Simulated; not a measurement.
## Si₂H₅ClF₂: geometry relaxation (part 1 of 3)

Si₂H₅ClF₂, computed with RKS PBE0-D4/def2-TZVP.

The geometry is a transition state displaced along its imaginary mode. The reaction was set up to form Si1–Cl7 and Si2–H6 and to break Si1–Si2 and H6–Cl7 (atoms counted from 1 in the order of the input); sticks are drawn by distance alone. Figures and captions count atoms from 1; the log counts them from 0 in places.

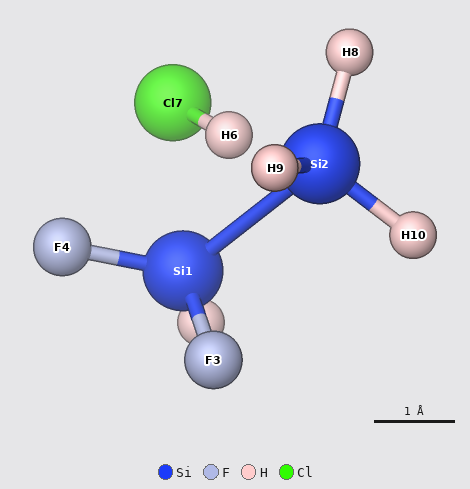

Fig. 1: The structure as given in the input (ball-and-stick view, seen at a tilt; atoms are numbered from 1 in the order of the input).

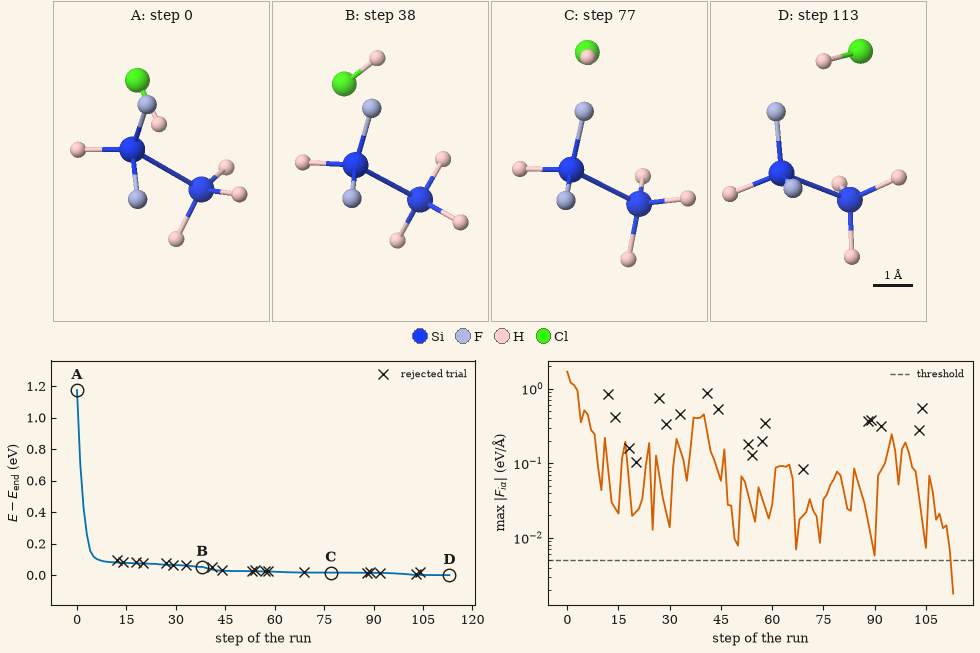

Fig. 2: Frames of the relaxation (ball-and-stick view, seen at a tilt) above the curves, on which the letters mark them (the first geometry is step 0 here and step 1 in the log).

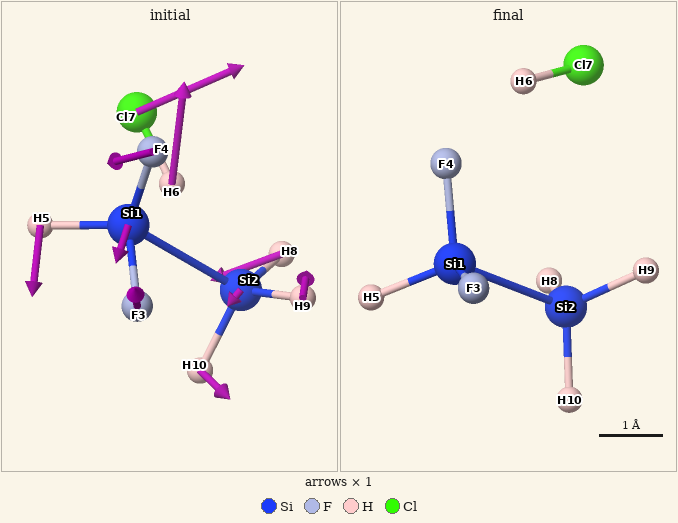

Fig. 3: Before (left) and after (right) the relaxation, at one scale (ball-and-stick view, seen at a tilt). The pink arrows give the displacements, at true length. The atom that moves furthest after the best rigid fit is Cl7 (1.88 Å). By element the largest moves are Cl 1.88 Å, H 1.76 Å, F 1.23 Å, Si 0.65 Å. Distances before and after: Si1–Si2 2.451 → 2.343 Å, Si1–F4 1.579 → 1.606 Å, H6–Cl7 1.305 → 1.284 Å, Si1–F3 1.603 → 1.592 Å. Among the angles that change: Si2–Si1–F3 84.4° → 109.9°, Si1–Si2–H8 126.1° → 109.2°, Si1–Si2–H9 97.9° → 110.2°. The energy falls by 1.175 eV in 113 geometry steps. The largest force component goes from 1.7 to 0.0018 eV/Å. The line search rejected the trial steps at points 12, 14, 18, 20, 27, 29, 33, 41 and more (counted from 0) and went back. (Atoms are counted from 1 in the order of the input.)

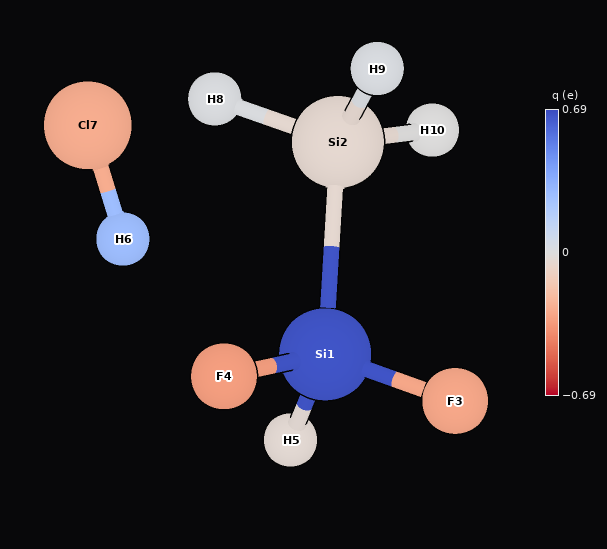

Fig. 4: Mulliken charges, as the colour of each atom (ball-and-stick view, seen at a tilt; atoms are numbered from 1 in the order of the input; Mulliken charges depend strongly on the basis). By element: Si −0.04 to +0.66, F −0.32 to −0.30, H −0.03 to +0.28 and Cl −0.27 e.

The input and output of the run follow.

### Input
```yaml
crystal:
  periodic: [false, false, false]
  atoms:
    - {symbol: Si, position_ang: [-0.785333, 0.841059, -0.044947]}
    - {symbol: Si, position_ang: [0.458138, -1.266906, -0.186161]}
    - {symbol: F, position_ang: [-1.976517, 0.002790, -0.713210]}
    - {symbol: F, position_ang: [-1.399902, 1.239823, 1.353870]}
    - {symbol: H, position_ang: [-0.552382, 1.965307, -0.966878]}
    - {symbol: H, position_ang: [1.015038, 0.606586, 0.421279]}
    - {symbol: Cl, position_ang: [1.494391, 1.717439, 0.910341]}
    - {symbol: H, position_ang: [1.839898, -1.499871, 0.301052]}
    - {symbol: H, position_ang: [-0.481902, -2.108047, 0.573963]}
    - {symbol: H, position_ang: [0.388570, -1.497980, -1.649409]}
basis:
  gaussian: {orbitals: def2-TZVP}
hamiltonian: {xc: pbe0, dispersion: d4}
relax: {f_tol: 0.005, max_steps: 200}
```

Command:
```bash
dft run in.yaml --threads 8 --pin off --events-out ev --progress --plain --max-ram 19148MiB
```

### Output
```
Functional definition: PBE0
  name "PBE0"
  cite "Adamo & Barone, J. Chem. Phys. 110, 6158 (1999) doi:10.1063/1.478522"
  cite "Perdew, Burke & Ernzerhof, Phys. Rev. Lett. 77, 3865 (1996) doi:10.1103/PhysRevLett.77.3865"
  parent pbe
  parameter a = 0.25
  parameter kappa = 0.804
  parameter beta = 0.06672455060314922
  exchange = (1 - a)*pbe_x(kappa = kappa, mu = beta*pi^2/3) + a*exact_x
  correlation = pbe_c(beta = beta)
1336 factors; their error is unknown
mean field evaluation 1: about -33780.0362 eV, gradient 4.3e1 eV
mean field evaluation 2: about -33776.8062 eV, gradient 6.6e1 eV
mean field evaluation 4: about -33782.6089 eV, gradient 1.4e0 eV
mean field evaluation 8: about -33782.6143 eV, gradient 3.5e-2 eV
mean field evaluation 16: about -33782.7379 eV, gradient 8.5e-5 eV
mean field -33782.73785051 eV, -1241.4927172442 hartree, gradient 8.5e-5 eV, S^2 0.000000; 0 other end points of the search recorded, 0 dependent functions left out
the calculation of the forces begins
reference -33782.73788385 eV, -1241.4927184693 hartree; 34, 34 occupied and 169, 169 virtual orbitals, 1336 factors
relax step   1: F+E_penalty+E_count = -33782.95162089 eV  Δ(F+E_penalty+E_count) = +0.000e0 eV  max|allowed force component| = 1.696e0 eV/Å  Δτ_max = 0.0000 Å  (26 SCF iters, accepted)
these checks for a lower state are left out or cut short: starts, cluster_reference, orbital_swaps, neighbouring_geometries, increment
1336 factors; their error is unknown
mean field -33783.21241609 eV, -1241.5101572075 hartree, gradient 1.1e-5 eV, S^2 0.000000; 0 other end points of the search recorded, 0 dependent functions left out
the calculation of the forces begins
reference -33783.21244978 eV, -1241.5101584456 hartree; 34, 34 occupied and 169, 169 virtual orbitals, 1336 factors
relax step   2: F+E_penalty+E_count = -33783.42155821 eV  Δ(F+E_penalty+E_count) = -4.699e-1 eV  max|allowed force component| = 1.204e0 eV/Å  Δτ_max = 0.1904 Å  (35 SCF iters, accepted)
[... from here on the SCF iterations and repeated set-up lines of each step are left out, up to the last step ...]
relax step   3: F+E_penalty+E_count = -33783.69990803 eV  Δ(F+E_penalty+E_count) = -2.783e-1 eV  max|allowed force component| = 1.118e0 eV/Å  Δτ_max = 0.1991 Å  (30 SCF iters, accepted)
relax step   4: F+E_penalty+E_count = -33783.86805069 eV  Δ(F+E_penalty+E_count) = -1.681e-1 eV  max|allowed force component| = 9.443e-1 eV/Å  Δτ_max = 0.1952 Å  (30 SCF iters, accepted)
relax step   5: F+E_penalty+E_count = -33783.97190264 eV  Δ(F+E_penalty+E_count) = -1.039e-1 eV  max|allowed force component| = 3.533e-1 eV/Å  Δτ_max = 0.2000 Å  (30 SCF iters, accepted)
relax step   6: F+E_penalty+E_count = -33784.00808540 eV  Δ(F+E_penalty+E_count) = -3.618e-2 eV  max|allowed force component| = 5.140e-1 eV/Å  Δτ_max = 0.1946 Å  (30 SCF iters, accepted)
relax step   7: F+E_penalty+E_count = -33784.02440731 eV  Δ(F+E_penalty+E_count) = -1.632e-2 eV  max|allowed force component| = 4.512e-1 eV/Å  Δτ_max = 0.1953 Å  (29 SCF iters, accepted)
relax step   8: F+E_penalty+E_count = -33784.03249741 eV  Δ(F+E_penalty+E_count) = -8.090e-3 eV  max|allowed force component| = 2.783e-1 eV/Å  Δτ_max = 0.1033 Å  (29 SCF iters, accepted)
relax step   9: F+E_penalty+E_count = -33784.03799881 eV  Δ(F+E_penalty+E_count) = -5.501e-3 eV  max|allowed force component| = 2.457e-1 eV/Å  Δτ_max = 0.1372 Å  (30 SCF iters, accepted)
relax step  10: F+E_penalty+E_count = -33784.04152881 eV  Δ(F+E_penalty+E_count) = -3.530e-3 eV  max|allowed force component| = 9.055e-2 eV/Å  Δτ_max = 0.1259 Å  (30 SCF iters, accepted)
relax step  11: F+E_penalty+E_count = -33784.04390762 eV  Δ(F+E_penalty+E_count) = -2.379e-3 eV  max|allowed force component| = 4.366e-2 eV/Å  Δτ_max = 0.0593 Å  (29 SCF iters, accepted)
relax step  12: F+E_penalty+E_count = -33784.04473998 eV  Δ(F+E_penalty+E_count) = -8.324e-4 eV  max|allowed force component| = 2.201e-1 eV/Å  Δτ_max = 0.0607 Å  (29 SCF iters, accepted)
relax step  13: F+E_penalty+E_count = -33784.03190038 eV  Δ(F+E_penalty+E_count) = +1.284e-2 eV  max|allowed force component| = 8.622e-1 eV/Å  Δτ_max = 0.1951 Å  (29 SCF iters, rejected (line search))
relax step  14: F+E_penalty+E_count = -33784.04742422 eV  Δ(F+E_penalty+E_count) = -2.684e-3 eV  max|allowed force component| = 2.982e-2 eV/Å  Δτ_max = 0.0819 Å  (29 SCF iters, accepted)
relax step  15: F+E_penalty+E_count = -33784.04599239 eV  Δ(F+E_penalty+E_count) = +1.432e-3 eV  max|allowed force component| = 4.228e-1 eV/Å  Δτ_max = 0.0987 Å  (28 SCF iters, rejected (line search))
relax step  16: F+E_penalty+E_count = -33784.04872881 eV  Δ(F+E_penalty+E_count) = -1.305e-3 eV  max|allowed force component| = 2.122e-2 eV/Å  Δτ_max = 0.0494 Å  (29 SCF iters, accepted)
relax step  17: F+E_penalty+E_count = -33784.04979691 eV  Δ(F+E_penalty+E_count) = -1.068e-3 eV  max|allowed force component| = 1.122e-1 eV/Å  Δτ_max = 0.0486 Å  (29 SCF iters, accepted)
relax step  18: F+E_penalty+E_count = -33784.05063937 eV  Δ(F+E_penalty+E_count) = -8.425e-4 eV  max|allowed force component| = 1.943e-1 eV/Å  Δτ_max = 0.0739 Å  (28 SCF iters, accepted)
relax step  19: F+E_penalty+E_count = -33784.04329804 eV  Δ(F+E_penalty+E_count) = +7.341e-3 eV  max|allowed force component| = 1.608e-1 eV/Å  Δτ_max = 0.1125 Å  (29 SCF iters, rejected (line search))
relax step  20: F+E_penalty+E_count = -33784.05260781 eV  Δ(F+E_penalty+E_count) = -1.968e-3 eV  max|allowed force component| = 1.973e-2 eV/Å  Δτ_max = 0.0536 Å  (29 SCF iters, accepted)
relax step  21: F+E_penalty+E_count = -33784.05202017 eV  Δ(F+E_penalty+E_count) = +5.876e-4 eV  max|allowed force component| = 1.044e-1 eV/Å  Δτ_max = 0.0563 Å  (29 SCF iters, rejected (line search))
relax step  22: F+E_penalty+E_count = -33784.05336548 eV  Δ(F+E_penalty+E_count) = -7.577e-4 eV  max|allowed force component| = 2.463e-2 eV/Å  Δτ_max = 0.0275 Å  (29 SCF iters, accepted)
relax step  23: F+E_penalty+E_count = -33784.05403270 eV  Δ(F+E_penalty+E_count) = -6.672e-4 eV  max|allowed force component| = 3.387e-2 eV/Å  Δτ_max = 0.0281 Å  (29 SCF iters, accepted)
relax step  24: F+E_penalty+E_count = -33784.05482944 eV  Δ(F+E_penalty+E_count) = -7.967e-4 eV  max|allowed force component| = 9.266e-2 eV/Å  Δτ_max = 0.0416 Å  (29 SCF iters, accepted)
relax step  25: F+E_penalty+E_count = -33784.05514700 eV  Δ(F+E_penalty+E_count) = -3.176e-4 eV  max|allowed force component| = 1.873e-1 eV/Å  Δτ_max = 0.0629 Å  (28 SCF iters, accepted)
relax step  26: F+E_penalty+E_count = -33784.05844369 eV  Δ(F+E_penalty+E_count) = -3.297e-3 eV  max|allowed force component| = 1.286e-2 eV/Å  Δτ_max = 0.0850 Å  (28 SCF iters, accepted)
relax step  27: F+E_penalty+E_count = -33784.05922512 eV  Δ(F+E_penalty+E_count) = -7.814e-4 eV  max|allowed force component| = 1.272e-1 eV/Å  Δτ_max = 0.0606 Å  (29 SCF iters, accepted)
relax step  28: F+E_penalty+E_count = -33784.04954827 eV  Δ(F+E_penalty+E_count) = +9.677e-3 eV  max|allowed force component| = 7.470e-1 eV/Å  Δτ_max = 0.1489 Å  (30 SCF iters, rejected (line search))
relax step  29: F+E_penalty+E_count = -33784.06123608 eV  Δ(F+E_penalty+E_count) = -2.011e-3 eV  max|allowed force component| = 3.410e-2 eV/Å  Δτ_max = 0.0672 Å  (29 SCF iters, accepted)
relax step  30: F+E_penalty+E_count = -33784.06116207 eV  Δ(F+E_penalty+E_count) = +7.401e-5 eV  max|allowed force component| = 3.394e-1 eV/Å  Δτ_max = 0.0975 Å  (29 SCF iters, rejected (line search))
relax step  31: F+E_penalty+E_count = -33784.06248092 eV  Δ(F+E_penalty+E_count) = -1.245e-3 eV  max|allowed force component| = 1.386e-2 eV/Å  Δτ_max = 0.0488 Å  (29 SCF iters, accepted)
relax step  32: F+E_penalty+E_count = -33784.06353950 eV  Δ(F+E_penalty+E_count) = -1.059e-3 eV  max|allowed force component| = 8.958e-2 eV/Å  Δτ_max = 0.0484 Å  (29 SCF iters, accepted)
relax step  33: F+E_penalty+E_count = -33784.06471847 eV  Δ(F+E_penalty+E_count) = -1.179e-3 eV  max|allowed force component| = 2.123e-1 eV/Å  Δτ_max = 0.0731 Å  (29 SCF iters, accepted)
relax step  34: F+E_penalty+E_count = -33784.06364120 eV  Δ(F+E_penalty+E_count) = +1.077e-3 eV  max|allowed force component| = 4.642e-1 eV/Å  Δτ_max = 0.1114 Å  (29 SCF iters, rejected (line search))
relax step  35: F+E_penalty+E_count = -33784.06730200 eV  Δ(F+E_penalty+E_count) = -2.584e-3 eV  max|allowed force component| = 1.122e-1 eV/Å  Δτ_max = 0.0557 Å  (29 SCF iters, accepted)
relax step  36: F+E_penalty+E_count = -33784.06939037 eV  Δ(F+E_penalty+E_count) = -2.088e-3 eV  max|allowed force component| = 5.829e-2 eV/Å  Δτ_max = 0.0540 Å  (29 SCF iters, accepted)
relax step  37: F+E_penalty+E_count = -33784.07212769 eV  Δ(F+E_penalty+E_count) = -2.737e-3 eV  max|allowed force component| = 1.434e-1 eV/Å  Δτ_max = 0.0828 Å  (29 SCF iters, accepted)
relax step  38: F+E_penalty+E_count = -33784.07407900 eV  Δ(F+E_penalty+E_count) = -1.951e-3 eV  max|allowed force component| = 4.105e-1 eV/Å  Δτ_max = 0.1227 Å  (29 SCF iters, accepted)
relax step  39: F+E_penalty+E_count = -33784.07435278 eV  Δ(F+E_penalty+E_count) = -2.738e-4 eV  max|allowed force component| = 4.029e-1 eV/Å  Δτ_max = 0.0030 Å  (20 SCF iters, accepted)
relax step  40: F+E_penalty+E_count = -33784.07994321 eV  Δ(F+E_penalty+E_count) = -5.590e-3 eV  max|allowed force component| = 4.098e-1 eV/Å  Δτ_max = 0.1939 Å  (30 SCF iters, accepted)
relax step  41: F+E_penalty+E_count = -33784.08532859 eV  Δ(F+E_penalty+E_count) = -5.385e-3 eV  max|allowed force component| = 4.535e-1 eV/Å  Δτ_max = 0.1973 Å  (30 SCF iters, accepted)
relax step  42: F+E_penalty+E_count = -33784.07281665 eV  Δ(F+E_penalty+E_count) = +1.251e-2 eV  max|allowed force component| = 8.854e-1 eV/Å  Δτ_max = 0.1950 Å  (30 SCF iters, rejected (line search))
relax step  43: F+E_penalty+E_count = -33784.09548458 eV  Δ(F+E_penalty+E_count) = -1.016e-2 eV  max|allowed force component| = 1.438e-1 eV/Å  Δτ_max = 0.0950 Å  (29 SCF iters, accepted)
relax step  44: F+E_penalty+E_count = -33784.09766641 eV  Δ(F+E_penalty+E_count) = -2.182e-3 eV  max|allowed force component| = 1.126e-1 eV/Å  Δτ_max = 0.0503 Å  (29 SCF iters, accepted)
relax step  45: F+E_penalty+E_count = -33784.09235272 eV  Δ(F+E_penalty+E_count) = +5.314e-3 eV  max|allowed force component| = 5.339e-1 eV/Å  Δτ_max = 0.1470 Å  (30 SCF iters, rejected (line search))
relax step  46: F+E_penalty+E_count = -33784.09933204 eV  Δ(F+E_penalty+E_count) = -1.666e-3 eV  max|allowed force component| = 5.827e-2 eV/Å  Δτ_max = 0.0609 Å  (29 SCF iters, accepted)
relax step  47: F+E_penalty+E_count = -33784.09964748 eV  Δ(F+E_penalty+E_count) = -3.154e-4 eV  max|allowed force component| = 1.539e-1 eV/Å  Δτ_max = 0.0732 Å  (29 SCF iters, accepted)
relax step  48: F+E_penalty+E_count = -33784.10042826 eV  Δ(F+E_penalty+E_count) = -7.808e-4 eV  max|allowed force component| = 2.773e-2 eV/Å  Δτ_max = 0.0251 Å  (29 SCF iters, accepted)
relax step  49: F+E_penalty+E_count = -33784.10047496 eV  Δ(F+E_penalty+E_count) = -4.670e-5 eV  max|allowed force component| = 2.713e-2 eV/Å  Δτ_max = 0.0135 Å  (29 SCF iters, accepted)
relax step  50: F+E_penalty+E_count = -33784.10058216 eV  Δ(F+E_penalty+E_count) = -1.072e-4 eV  max|allowed force component| = 9.667e-3 eV/Å  Δτ_max = 0.0130 Å  (29 SCF iters, accepted)
relax step  51: F+E_penalty+E_count = -33784.10065660 eV  Δ(F+E_penalty+E_count) = -7.444e-5 eV  max|allowed force component| = 7.890e-3 eV/Å  Δτ_max = 0.0100 Å  (30 SCF iters, accepted)
relax step  52: F+E_penalty+E_count = -33784.10090317 eV  Δ(F+E_penalty+E_count) = -2.466e-4 eV  max|allowed force component| = 6.711e-2 eV/Å  Δτ_max = 0.0573 Å  (29 SCF iters, accepted)
relax step  53: F+E_penalty+E_count = -33784.10115710 eV  Δ(F+E_penalty+E_count) = -2.539e-4 eV  max|allowed force component| = 5.672e-2 eV/Å  Δτ_max = 0.0231 Å  (29 SCF iters, accepted)
```

Cost: the PBE0-D4/def2-TZVP run behind this (10 atoms in its input) took 3.5 min of wall time on 8 threads of virtual AMD Turin. The host was shared, and the program was a development build.
